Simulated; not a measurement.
## Geometry relaxation of Ba$_{4}$Ti$_{5}$Cl$_{4}$O$_{12}$ (part 4 of 4)

Continued. System: Ba$_{4}$Ti$_{5}$Cl$_{4}$O$_{12}$ (slab, 25 atoms in the cell). Method: DFT PBE, scalar-relativistic, plane waves, PAW, PAW set soft_1, no spin polarisation; cutoff 420 eV, 2×2×1 k-mesh, Gaussian smearing of 0.05 eV. The structure derives from a Materials Project entry. The input holds or restrains some coordinates. It belongs to a series of runs on one base structure; here: end point B relaxed.

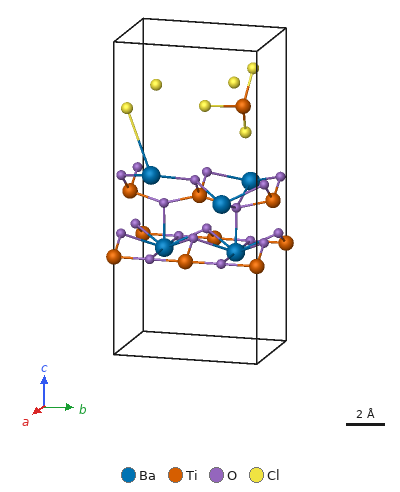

*The geometry at step 28 of the log (ball-and-stick view of the cell of the calculation, with the vacuum cut short, seen slightly off an axis).*

Trajectory as extended XYZ, continued
```
25
Lattice="5.6677 0.0000 0.0000 0.0000 8.0154 0.0000 0.0000 0.0000 17.2508" Properties=species:S:1:pos:R:3:forces:R:3 step=16 energy=-47456.35236
Ba    2.8339    2.0038    1.0000    0.0341  -0.0362   1.2200
Ti    0.0000    0.0000    1.0000   -0.0453   0.2476   1.8508
O     1.4755   -0.0041    1.9238    0.0234  -0.0110   0.0431
O     4.2009   -0.0073    1.9344    0.0036  -0.0051  -0.0160
O     0.0000    2.0038    1.0000   -0.0149  -0.0151  -3.2548
Ba   -0.0364    1.9691    5.2290   -0.0555   0.1013   0.1511
Ti    2.8070   -0.0090    3.9549    0.1628   0.1577  -0.0953
O     4.1864   -0.0839    5.0144    0.0180   0.0526   0.0221
O     1.4423   -0.0633    5.0339   -0.0640   0.0273   0.0685
O     2.8309    1.9916    3.4773   -0.0143  -0.0524   0.0107
Ba    2.8339    6.0115    1.0000    0.0192  -0.0356   0.7633
Ti    0.0000    4.0077    1.0000   -0.0492  -0.2565   1.9058
O     1.4789    4.0065    1.9180    0.0290  -0.0003   0.0080
O     4.2103    4.0102    1.9505   -0.0070  -0.0062  -0.0538
O     0.0000    6.0115    1.0000    0.0077  -0.0168  -3.0022
Ba   -0.0038    6.0036    4.2386   -0.1326  -0.1444  -0.0501
Ti    2.8126    3.9558    3.9451    0.1455  -0.0600   0.0317
O     4.1781    4.0464    5.0306    0.0254  -0.0441   0.0003
O     1.4339    4.0246    5.0115   -0.0680  -0.0210   0.0394
O     2.8141    5.9956    3.3962   -0.0527   0.0675   0.0333
Ti    3.6154    6.5241    8.9517   -0.0537  -0.0123   0.0924
Cl    2.7255    5.5816    7.2533   -0.0345   0.0183   0.0587
Cl    4.8204    8.2544    8.3453    0.0450   0.0440   0.0550
Cl    2.0641    7.2229   10.3567    0.0677   0.0133   0.0687
Cl    4.8464    5.0077    9.9713    0.0104  -0.0121   0.0489
25
Lattice="5.6677 0.0000 0.0000 0.0000 8.0154 0.0000 0.0000 0.0000 17.2508" Properties=species:S:1:pos:R:3:forces:R:3 step=18 energy=-47456.45165
Ba    2.8339    2.0038    1.0000    0.0035   0.0085   1.2600
Ti    0.0000    0.0000    1.0000    0.0241   0.2867   1.9493
O     1.4716   -0.0049    1.9311    0.0201  -0.0073   0.0058
O     4.1969   -0.0065    1.9284   -0.0498  -0.0155   0.0423
O     0.0000    2.0038    1.0000   -0.0037  -0.0125  -3.3083
Ba   -0.0442    1.9983    5.5574    0.0244   0.0026  -0.0529
Ti    2.8131    0.0471    3.9757   -0.1113   0.0949  -0.0546
O     4.1875   -0.0160    5.0515    0.0410   0.0093   0.0592
O     1.4303   -0.0006    5.0504    0.0262   0.0129   0.0135
O     2.8269    2.0076    3.4747    0.0310   0.0204   0.0442
Ba    2.8339    6.0115    1.0000   -0.0158  -0.0120   0.9513
Ti    0.0000    4.0077    1.0000    0.0287  -0.2847   1.9558
O     1.4725    4.0115    1.9290    0.0221   0.0194   0.0091
O     4.2005    4.0132    1.9331   -0.0592   0.0272   0.0469
O     0.0000    6.0115    1.0000    0.0057   0.0063  -3.0322
Ba   -0.0210    6.0192    4.2793    0.0105  -0.0208  -0.1121
Ti    2.8136    3.9606    3.9819   -0.0980  -0.0898  -0.1030
O     4.1810    4.0322    5.0709    0.0567  -0.0151   0.0703
O     1.4310    4.0167    5.0568   -0.0093  -0.0229   0.0226
O     2.8117    6.0112    3.4266    0.0205  -0.0094   0.1212
Ti    3.6743    6.5005    9.2033    0.0181  -0.0181  -0.0013
Cl    2.6960    5.6597    7.4864    0.0148   0.0312   0.0344
Cl    4.9262    8.2189    8.6263    0.0006  -0.0111   0.0337
Cl    2.2246    7.2044   10.7085   -0.0010  -0.0003   0.0398
Cl    4.9011    4.9259   10.1370   -0.0001   0.0001   0.0047
25
Lattice="5.6677 0.0000 0.0000 0.0000 8.0154 0.0000 0.0000 0.0000 17.2508" Properties=species:S:1:pos:R:3:forces:R:3 step=20 energy=-47456.47240
Ba    2.8339    2.0038    1.0000    0.0174  -0.0045   1.3089
Ti    0.0000    0.0000    1.0000    0.0000   0.2727   2.0077
O     1.4734   -0.0074    1.9303   -0.0010   0.0107  -0.0179
O     4.2000   -0.0110    1.9362   -0.0037   0.0084  -0.0081
O     0.0000    2.0038    1.0000   -0.0111  -0.0069  -3.2929
Ba   -0.0500    1.9909    5.5420   -0.0154   0.0262   0.0184
Ti    2.8084    0.0466    3.9862    0.0068  -0.0135  -0.0430
O     4.1782   -0.0278    5.0718    0.0063  -0.0049   0.0132
O     1.4230   -0.0060    5.0526   -0.0207  -0.0146   0.0227
O     2.8342    2.0020    3.4799    0.0121  -0.0113   0.0046
Ba    2.8339    6.0115    1.0000   -0.0117  -0.0078   1.0287
Ti    0.0000    4.0077    1.0000    0.0010  -0.2765   1.9912
O     1.4738    4.0140    1.9286    0.0050  -0.0125  -0.0137
O     4.2014    4.0175    1.9375   -0.0109  -0.0089   0.0006
O     0.0000    6.0115    1.0000    0.0089  -0.0003  -3.0423
Ba   -0.0280    6.0058    4.2588   -0.0070  -0.0020  -0.0162
Ti    2.8080    3.9529    3.9878    0.0093  -0.0019  -0.0355
O     4.1749    4.0237    5.0799    0.0071   0.0139   0.0323
O     1.4187    4.0005    5.0485   -0.0215   0.0253   0.0467
O     2.8113    6.0071    3.4419    0.0022   0.0062  -0.0089
Ti    3.7679    6.5398    9.4071   -0.0203  -0.0215   0.1033
Cl    2.6913    5.8908    7.6729   -0.0303  -0.0483  -0.1042
Cl    5.0357    8.2552    8.8869    0.0496   0.0667   0.0025
Cl    2.3757    7.1600   11.0066    0.0206   0.0103   0.0221
Cl    4.9779    4.8762   10.1932    0.0074  -0.0052  -0.0183
25
Lattice="5.6677 0.0000 0.0000 0.0000 8.0154 0.0000 0.0000 0.0000 17.2508" Properties=species:S:1:pos:R:3:forces:R:3 step=22 energy=-47456.47897
Ba    2.8339    2.0038    1.0000    0.0263   0.0100   1.3312
Ti    0.0000    0.0000    1.0000   -0.0217   0.2798   2.0011
O     1.4747   -0.0059    1.9269    0.0196   0.0073   0.0020
O     4.2008   -0.0107    1.9379   -0.0029   0.0028   0.0046
O     0.0000    2.0038    1.0000   -0.0177  -0.0081  -3.3008
Ba   -0.0703    2.0016    5.5890   -0.0088  -0.0025  -0.0218
Ti    2.7973    0.0526    3.9928   -0.0287   0.0151  -0.0130
O     4.1602   -0.0208    5.0901    0.0095   0.0034   0.0065
O     1.4042    0.0067    5.0521   -0.0026   0.0042   0.0002
O     2.8340    2.0052    3.4862    0.0128   0.0095   0.0108
Ba    2.8339    6.0115    1.0000   -0.0156  -0.0097   1.0543
Ti    0.0000    4.0077    1.0000   -0.0250  -0.2800   2.0079
O     1.4745    4.0132    1.9268    0.0171  -0.0033  -0.0006
O     4.2019    4.0181    1.9395    0.0037   0.0015   0.0007
O     0.0000    6.0115    1.0000    0.0093   0.0060  -3.0426
Ba   -0.0451    6.0113    4.2669    0.0148   0.0060  -0.0179
Ti    2.7965    3.9575    4.0003   -0.0253  -0.0151  -0.0435
O     4.1575    4.0330    5.1013    0.0046  -0.0155   0.0117
O     1.4014    4.0038    5.0558    0.0036  -0.0118   0.0061
O     2.8029    6.0109    3.4480    0.0070  -0.0058   0.0098
Ti    3.8739    6.5674    9.4823   -0.0400  -0.0936   0.0292
Cl    2.7709    6.0120    7.7177    0.0422   0.0255   0.0626
Cl    5.1483    8.3058    9.0389    0.0160   0.0310  -0.0070
Cl    2.5299    7.1166   11.1580    0.0475  -0.0261  -0.0577
Cl    5.0985    4.8537   10.1409   -0.0457   0.0697  -0.0334
25
Lattice="5.6677 0.0000 0.0000 0.0000 8.0154 0.0000 0.0000 0.0000 17.2508" Properties=species:S:1:pos:R:3:forces:R:3 step=24 energy=-47456.48482
Ba    2.8339    2.0038    1.0000    0.0507   0.0020   1.3178
Ti    0.0000    0.0000    1.0000   -0.0329   0.2841   1.9870
O     1.4809   -0.0024    1.9188    0.0090  -0.0057   0.0060
O     4.2045   -0.0104    1.9426    0.0143  -0.0093   0.0021
O     0.0000    2.0038    1.0000   -0.0300  -0.0053  -3.3006
Ba   -0.1123    2.0005    5.5576   -0.0051   0.0043   0.0171
Ti    2.7741    0.0447    3.9892   -0.0320   0.0246  -0.0087
O     4.1272   -0.0385    5.0997    0.0116  -0.0035   0.0219
O     1.3718    0.0057    5.0345    0.0106   0.0003  -0.0100
O     2.8359    2.0017    3.4910    0.0155  -0.0173  -0.0240
Ba    2.8339    6.0115    1.0000   -0.0144  -0.0096   1.0293
Ti    0.0000    4.0077    1.0000   -0.0379  -0.2866   1.9959
O     1.4806    4.0096    1.9185    0.0194   0.0047   0.0043
O     4.2074    4.0179    1.9469    0.0068   0.0077  -0.0045
O     0.0000    6.0115    1.0000    0.0158   0.0031  -3.0275
Ba   -0.0699    6.0049    4.2616    0.0088  -0.0055   0.0009
Ti    2.7749    3.9535    3.9924   -0.0176  -0.0034   0.0297
O     4.1246    4.0378    5.1067    0.0098   0.0081  -0.0002
O     1.3713    3.9933    5.0348   -0.0012  -0.0040  -0.0185
O     2.7879    6.0107    3.4429   -0.0089   0.0013  -0.0058
Ti    4.0724    6.6528    9.5154   -0.0117  -0.0581  -0.0132
Cl    2.9245    6.2395    7.7374    0.0826   0.0323   0.1180
Cl    5.3209    8.4430    9.1703   -0.0514  -0.0461   0.0077
Cl    2.7580    7.0448   11.2630    0.0767  -0.0191  -0.0890
Cl    5.3404    4.9111    9.9946   -0.0876   0.1014  -0.0345
25
Lattice="5.6677 0.0000 0.0000 0.0000 8.0154 0.0000 0.0000 0.0000 17.2508" Properties=species:S:1:pos:R:3:forces:R:3 step=26 energy=-47456.49052
Ba    2.8339    2.0038    1.0000    0.0872  -0.0011   1.3046
Ti    0.0000    0.0000    1.0000   -0.0341   0.2840   1.9939
O     1.4884   -0.0001    1.9093    0.0008   0.0003  -0.0006
O     4.2122   -0.0134    1.9524    0.0168  -0.0095   0.0006
O     0.0000    2.0038    1.0000   -0.0493   0.0008  -3.2969
Ba   -0.1681    2.0054    5.5612   -0.0060  -0.0026   0.0104
Ti    2.7501    0.0434    3.9866   -0.0349   0.0324  -0.0108
O     4.0859   -0.0545    5.1216    0.0228   0.0017   0.0170
O     1.3331    0.0205    5.0098    0.0074   0.0076  -0.0122
O     2.8511    2.0004    3.4889    0.0184  -0.0280  -0.0006
Ba    2.8339    6.0115    1.0000   -0.0139  -0.0052   1.0110
Ti    0.0000    4.0077    1.0000   -0.0298  -0.2873   2.0038
O     1.4890    4.0077    1.9083   -0.0008  -0.0009  -0.0073
O     4.2144    4.0211    1.9561    0.0112   0.0082  -0.0023
O     0.0000    6.0115    1.0000    0.0272  -0.0016  -3.0271
Ba   -0.0929    6.0007    4.2572   -0.0081   0.0074   0.0087
Ti    2.7534    3.9508    3.9900   -0.0075   0.0089   0.0334
O     4.0862    4.0537    5.1239   -0.0030  -0.0033  -0.0114
O     1.3321    3.9752    5.0065    0.0024  -0.0106  -0.0216
O     2.7643    6.0137    3.4405   -0.0035  -0.0086   0.0047
Ti    4.2483    6.7588    9.4878    0.0132  -0.0524   0.0131
Cl    3.0664    6.4604    7.7162    0.0448   0.0204   0.0826
Cl    5.4508    8.5985    9.2203   -0.0381  -0.0654   0.0061
Cl    2.9720    7.0248   11.2876    0.0613  -0.0143  -0.0823
Cl    5.5375    4.9967    9.8032   -0.0852   0.1187  -0.0160
25
Lattice="5.6677 0.0000 0.0000 0.0000 8.0154 0.0000 0.0000 0.0000 17.2508" Properties=species:S:1:pos:R:3:forces:R:3 step=28 energy=-47456.49458
Ba    2.8339    2.0038    1.0000    0.1498  -0.0016   1.2826
Ti    0.0000    0.0000    1.0000   -0.0629   0.2738   2.0150
O     1.4985    0.0033    1.8942    0.0291   0.0054   0.0050
O     4.2256   -0.0211    1.9701    0.0097   0.0092  -0.0166
O     0.0000    2.0038    1.0000   -0.0890   0.0055  -3.2919
Ba   -0.2466    2.0132    5.5872   -0.0064  -0.0201  -0.0157
Ti    2.7199    0.0533    3.9827   -0.0025  -0.0110   0.0500
O     4.0317   -0.0642    5.1523   -0.0160  -0.0035  -0.0207
O     1.2799    0.0577    4.9725    0.0138  -0.0048  -0.0196
O     2.8803    2.0002    3.4843   -0.0067  -0.0028   0.0209
Ba    2.8339    6.0115    1.0000   -0.0107   0.0047   1.0296
Ti    0.0000    4.0077    1.0000   -0.0561  -0.2763   2.0054
O     1.5011    4.0050    1.8898    0.0208  -0.0035   0.0041
O     4.2255    4.0290    1.9710    0.0073  -0.0065  -0.0005
O     0.0000    6.0115    1.0000    0.0503  -0.0039  -3.0440
Ba   -0.1287    6.0020    4.2661   -0.0130   0.0276   0.0058
Ti    2.7252    3.9499    3.9883   -0.0095   0.0282   0.0045
O     4.0295    4.0715    5.1537   -0.0199   0.0034  -0.0041
O     1.2732    3.9425    4.9602    0.0249   0.0049  -0.0100
O     2.7335    6.0178    3.4469   -0.0034  -0.0311  -0.0175
Ti    4.3127    6.8559    9.4839    0.0111  -0.0289   0.0185
Cl    3.0808    6.6339    7.7450   -0.0331   0.0042  -0.0313
Cl    5.5040    8.7015    9.2449    0.0257   0.0230  -0.0082
Cl    3.0912    7.0644   11.3204   -0.0120  -0.0078   0.0203
Cl    5.5969    5.0847    9.6773   -0.0016   0.0121   0.0174
25
Lattice="5.6677 0.0000 0.0000 0.0000 8.0154 0.0000 0.0000 0.0000 17.2508" Properties=species:S:1:pos:R:3:forces:R:3 step=31 energy=-47456.50042
Ba    2.8339    2.0038    1.0000    0.2331  -0.0159   1.2928
Ti    0.0000    0.0000    1.0000   -0.0615   0.2597   2.0218
O     1.5179    0.0111    1.8687   -0.0014  -0.0069  -0.0036
O     4.2426   -0.0224    1.9905    0.0099  -0.0169   0.0043
O     0.0000    2.0038    1.0000   -0.1323   0.0039  -3.2935
Ba   -0.4043    2.0113    5.5122    0.0018   0.0189   0.0099
Ti    2.6368    0.0488    3.9837   -0.0436  -0.0157   0.0154
O     3.9032   -0.1034    5.2000   -0.0252   0.0167  -0.0211
O     1.1609    0.0764    4.9129    0.0245   0.0046  -0.0114
O     2.8739    1.9944    3.5089    0.0283   0.0184   0.0004
Ba    2.8339    6.0115    1.0000   -0.0120   0.0063   0.9821
Ti    0.0000    4.0077    1.0000   -0.0976  -0.2615   2.0260
O     1.5240    3.9964    1.8557    0.0047  -0.0022   0.0020
O     4.2462    4.0298    1.9990    0.0217   0.0065  -0.0142
O     0.0000    6.0115    1.0000    0.0596  -0.0057  -3.0319
Ba   -0.2355    6.0066    4.2786    0.0266  -0.0343   0.0096
Ti    2.6434    3.9586    3.9833   -0.0723   0.0168   0.0334
O     3.8967    4.1082    5.2002    0.0050  -0.0176  -0.0176
O     1.1528    3.9215    4.8907    0.0224  -0.0027  -0.0191
O     2.6660    6.0101    3.4343    0.0159   0.0244   0.0174
Ti    4.2530    6.9594    9.6223   -0.0205   0.0813  -0.0511
Cl    2.9724    6.7906    7.9039    0.0256  -0.0045   0.0224
Cl    5.4825    8.7796    9.3734   -0.0287  -0.0260   0.0089
Cl    3.0853    7.1461   11.4972   -0.0181   0.0095   0.0112
Cl    5.5167    5.1785    9.7699    0.0346  -0.0572   0.0063
25
Lattice="5.6677 0.0000 0.0000 0.0000 8.0154 0.0000 0.0000 0.0000 17.2508" Properties=species:S:1:pos:R:3:forces:R:3 step=33 energy=-47456.50260
Ba    2.8339    2.0038    1.0000    0.2468  -0.0045   1.3035
Ti    0.0000    0.0000    1.0000   -0.0682   0.2506   2.0220
O     1.5220    0.0116    1.8633    0.0015   0.0017  -0.0006
O     4.2466   -0.0251    1.9946   -0.0013   0.0009   0.0026
O     0.0000    2.0038    1.0000   -0.1386  -0.0002  -3.2886
Ba   -0.4363    2.0165    5.5106   -0.0093  -0.0026   0.0046
Ti    2.6126    0.0535    3.9815   -0.0153   0.0045  -0.0122
O     3.8707   -0.0979    5.2039    0.0236  -0.0099   0.0224
O     1.1324    0.0866    4.9010   -0.0066   0.0001   0.0028
O     2.8677    2.0017    3.5108    0.0007  -0.0082  -0.0196
Ba    2.8339    6.0115    1.0000   -0.0156   0.0082   0.9895
Ti    0.0000    4.0077    1.0000   -0.0726  -0.2526   2.0112
O     1.5266    3.9960    1.8541    0.0002   0.0070   0.0026
O     4.2494    4.0323    1.9994   -0.0068   0.0074   0.0034
O     0.0000    6.0115    1.0000    0.0701  -0.0023  -3.0426
Ba   -0.2586    6.0062    4.2885   -0.0080   0.0170   0.0015
Ti    2.6175    3.9659    3.9836    0.0012  -0.0251  -0.0043
O     3.8690    4.1114    5.2031    0.0131   0.0098   0.0093
O     1.1266    3.9215    4.8866   -0.0089  -0.0011   0.0032
O     2.6507    6.0146    3.4387   -0.0001  -0.0045  -0.0055
Ti    4.2094    6.9720    9.6472   -0.0182   0.0173  -0.0067
Cl    2.9487    6.7853    7.9163    0.0168  -0.0006   0.0119
Cl    5.4358    8.7913    9.3979   -0.0092  -0.0119   0.0009
Cl    3.0187    7.1809   11.5076    0.0011   0.0020  -0.0156
Cl    5.4701    5.1860    9.8265    0.0044  -0.0028   0.0036
25
Lattice="5.6677 0.0000 0.0000 0.0000 8.0154 0.0000 0.0000 0.0000 17.2508" Properties=species:S:1:pos:R:3:forces:R:3 step=35 energy=-47456.50340
Ba    2.8339    2.0038    1.0000    0.2514  -0.0066   1.3052
Ti    0.0000    0.0000    1.0000   -0.0743   0.2424   2.0345
O     1.5238    0.0115    1.8610   -0.0015  -0.0021   0.0021
O     4.2484   -0.0270    1.9969    0.0019   0.0000  -0.0020
O     0.0000    2.0038    1.0000   -0.1423   0.0012  -3.2845
Ba   -0.4591    2.0143    5.5190    0.0040  -0.0015   0.0000
Ti    2.5979    0.0497    3.9838   -0.0110   0.0138  -0.0109
O     3.8519   -0.1014    5.2127    0.0062  -0.0120   0.0014
O     1.1141    0.0897    4.8974    0.0116  -0.0038  -0.0097
O     2.8638    1.9971    3.5087   -0.0086   0.0052   0.0103
Ba    2.8339    6.0115    1.0000   -0.0219   0.0043   0.9987
Ti    0.0000    4.0077    1.0000   -0.0623  -0.2445   2.0179
O     1.5271    3.9966    1.8549   -0.0067  -0.0099  -0.0048
O     4.2496    4.0349    1.9986   -0.0119  -0.0116   0.0079
O     0.0000    6.0115    1.0000    0.0760   0.0006  -3.0526
Ba   -0.2751    6.0054    4.2940   -0.0038  -0.0045  -0.0038
Ti    2.6024    3.9599    3.9850    0.0010  -0.0028   0.0031
O     3.8533    4.1093    5.2069   -0.0130   0.0060  -0.0014
O     1.1092    3.9142    4.8845    0.0136  -0.0058  -0.0081
O     2.6400    6.0098    3.4418   -0.0014   0.0296  -0.0026
Ti    4.1748    6.9818    9.6498   -0.0106  -0.0446   0.0214
Cl    2.9405    6.7742    7.9037    0.0029  -0.0002   0.0058
Cl    5.3996    8.7992    9.3995    0.0101   0.0177  -0.0065
Cl    2.9566    7.2095   11.4908    0.0124  -0.0022  -0.0240
Cl    5.4407    5.1987    9.8621   -0.0219   0.0312   0.0025
25
Lattice="5.6677 0.0000 0.0000 0.0000 8.0154 0.0000 0.0000 0.0000 17.2508" Properties=species:S:1:pos:R:3:forces:R:3 step=37 energy=-47456.50427
Ba    2.8339    2.0038    1.0000    0.2535  -0.0050   1.2951
Ti    0.0000    0.0000    1.0000   -0.0753   0.2463   2.0217
O     1.5242    0.0120    1.8601    0.0018   0.0020  -0.0021
O     4.2488   -0.0266    1.9968   -0.0043   0.0014   0.0003
O     0.0000    2.0038    1.0000   -0.1431   0.0036  -3.2868
Ba   -0.4697    2.0145    5.5184   -0.0014  -0.0048  -0.0040
Ti    2.5896    0.0519    3.9800    0.0179  -0.0058   0.0052
O     3.8432   -0.1024    5.2106    0.0029   0.0014   0.0006
O     1.1054    0.0920    4.8905   -0.0187   0.0009   0.0099
O     2.8584    1.9991    3.5085    0.0020   0.0030  -0.0022
Ba    2.8339    6.0115    1.0000   -0.0267   0.0067   0.9951
Ti    0.0000    4.0077    1.0000   -0.0878  -0.2482   2.0182
O     1.5264    3.9959    1.8550    0.0055   0.0007  -0.0023
O     4.2485    4.0339    1.9982   -0.0005   0.0011   0.0005
O     0.0000    6.0115    1.0000    0.0751  -0.0048  -3.0485
Ba   -0.2848    6.0059    4.2911    0.0012   0.0044   0.0040
Ti    2.5942    3.9602    3.9819    0.0163  -0.0018  -0.0047
O     3.8421    4.1116    5.2064    0.0047   0.0036   0.0066
O     1.1004    3.9120    4.8775   -0.0186   0.0017   0.0103
O     2.6336    6.0154    3.4401    0.0009  -0.0090  -0.0147
Ti    4.1255    6.9886    9.6454   -0.0063  -0.0332   0.0201
Cl    2.9175    6.7426    7.8867   -0.0011  -0.0013   0.0021
Cl    5.3465    8.8070    9.3776    0.0104   0.0129  -0.0074
Cl    2.8805    7.2480   11.4624    0.0082  -0.0001  -0.0131
Cl    5.3930    5.2148    9.9168   -0.0159   0.0244  -0.0031
25
Lattice="5.6677 0.0000 0.0000 0.0000 8.0154 0.0000 0.0000 0.0000 17.2508" Properties=species:S:1:pos:R:3:forces:R:3 step=39 energy=-47456.50494
Ba    2.8339    2.0038    1.0000    0.2521  -0.0075   1.2950
Ti    0.0000    0.0000    1.0000   -0.0735   0.2472   2.0198
O     1.5237    0.0127    1.8609   -0.0022  -0.0008  -0.0020
O     4.2475   -0.0256    1.9950   -0.0003  -0.0023   0.0038
O     0.0000    2.0038    1.0000   -0.1420   0.0053  -3.2910
Ba   -0.4721    2.0108    5.5183   -0.0008   0.0035  -0.0022
Ti    2.5888    0.0487    3.9814    0.0057  -0.0022   0.0088
O     3.8428   -0.1060    5.2117   -0.0158   0.0044  -0.0073
O     1.1035    0.0893    4.8918    0.0060  -0.0005  -0.0017
O     2.8579    1.9981    3.5107    0.0064   0.0010   0.0027
Ba    2.8339    6.0115    1.0000   -0.0285   0.0052   0.9912
Ti    0.0000    4.0077    1.0000   -0.0957  -0.2490   2.0263
O     1.5259    3.9953    1.8555    0.0028   0.0006  -0.0010
O     4.2473    4.0330    1.9975    0.0116   0.0027  -0.0031
O     0.0000    6.0115    1.0000    0.0739  -0.0064  -3.0450
Ba   -0.2867    6.0050    4.2926    0.0050  -0.0054  -0.0044
Ti    2.5936    3.9562    3.9832   -0.0051   0.0123   0.0047
O     3.8395    4.1120    5.2097   -0.0029  -0.0055  -0.0040
O     1.0979    3.9100    4.8777    0.0056   0.0029  -0.0022
O     2.6340    6.0153    3.4370   -0.0009  -0.0094   0.0127
Ti    4.0359    7.0048    9.6242    0.0085   0.0051  -0.0075
Cl    2.8530    6.6787    7.8603    0.0150   0.0057   0.0253
Cl    5.2582    8.8179    9.3015   -0.0153  -0.0228  -0.0029
Cl    2.7697    7.3324   11.4129    0.0013   0.0018  -0.0070
Cl    5.3062    5.2508    9.9928   -0.0108   0.0144  -0.0090
```

Key numbers

| quantity | value |
| --- | --- |
| outcome | converged under the restraints of the input |
| electrons treated | 200 |
| free energy | −47456.5049 eV |
| Fermi energy | 2.476 eV |
| final volume | 783.68 Å³ |
| largest force (length of the vector) at the end, held atoms and coordinates included | 3.294 eV/Å |
| wall time | 3.5 min (CPU time 13 min) |
| peak memory | 2.2 GiB |

The k-point mesh may be coarse for a cell of this size, so the results may not be converged.

Hardware: 4 threads of Intel Xeon Platinum 8259CL (Skylake/Cascade Lake). The host was shared with other jobs. The program was a development build.
